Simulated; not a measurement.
# As (R-3m, 2 atoms in the cell): stress along the axis against strain, fitted and tested on a withheld row

The database entry behind the starting cell differs from later determinations by our own check (old inner coordinate), so it need not match the best structure at ambient conditions.

System: As (R-3m, 2 atoms in the cell), 2 As in the cell. From the study “As (R-3m, 2 atoms in the cell): modes against uniaxial strain along c”.

Method: DFT LDA, scalar-relativistic, plane waves, PAW; PAW set soft_1. Settings shared by all rows: cutoff 420 eV, 15×15×15 k-mesh. The PAW files were made for PBE; the program adapts parts of them to the functional of the run, but their partial waves stay those of PBE, an approximation that was not tested in this session. Only the zone centre was solved, so an instability at another wavevector cannot show here.

Stress is positive in compression; energies are extrapolated to zero smearing, and E0 is that at rest; the edges not held and the atoms are relaxed in each cell; all runs use 15×15×15 k points and Methfessel-Paxton smearing of 0.2 eV.

Results; the value marked ? is withheld:

| strain (%) | stress along the axis (GPa) |
| --- | --- |
| -4 | 2.761 |
| -3 | 1.997 |
| -2 | ? |
| -1 | 0.611 |
| 0 | -0.002 |
| 1 | -0.552 |
| 2 | -1.036 |
| 3 | -1.448 |
| 4 | -1.781 |

Q: What stress along the axis should the row at strain = -2 % hold? Fit a suitable law to the other rows.

**Law.** Hooke's law makes the stress proportional to the strain at first, and higher-order elasticity bends the line, so a cubic is fitted; stress is positive in compression. In symbols, σ = c0 + c1 x + c2 x² + c3 x³, x in %, with stress along the axis in GPa.

**Fit.** Least squares on 8 rows gives c0 = -0.0015568, c1 = -0.58237, c2 = 0.030712 and c3 = 9.1369e-4.

| strain (%) | computed | fit | computed − fit |
| --- | --- | --- | --- |
| -4 | 2.761 | 2.7608 | 0.0002 |
| -3 | 1.997 | 1.9973 | -0.0003 |
| -1 | 0.611 | 0.6106 | 0.0004 |
| 0 | -0.002 | -0.0016 | -0.0004 |
| 1 | -0.552 | -0.5523 | 0.0003 |
| 2 | -1.036 | -1.0361 | 0.0001 |
| 3 | -1.448 | -1.4476 | -0.0004 |
| 4 | -1.781 | -1.7812 | 0.0002 |

The slope at zero strain gives a Young’s modulus of −100 c1 = 58.2 GPa along c.

**Prediction.** At strain = -2 % the law predicts 1.2787 GPa. The computed value is 1.279 GPa, within one unit of its last digit of the prediction. The row lies between fitted rows, so this is an interpolation. The miss is of the size of the rounding of the printed values.

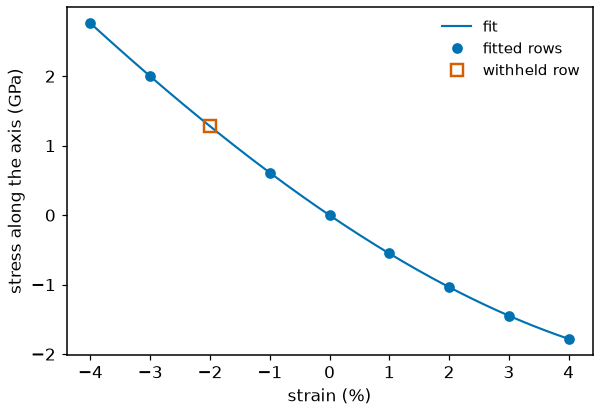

The rows, the fitted law and the withheld row.

Wall times in the study that this comes from, which may hold more runs than are used here (LDA, As, 2 atoms, k-mesh 15×15×15, cutoff 420 eV), all on 4 threads of Arm Neoverse V1, shared host:

| run | runs | wall time |
| --- | --- | --- |
| cell relaxation | 10 | 16 to 60 s each |
| DFPT phonons | 9 | 55 to 62 s each |

[Hosts, paths, dates, database ids (printed as entryN), source tags and the programs' standing remarks are cut or masked in the printed files.]
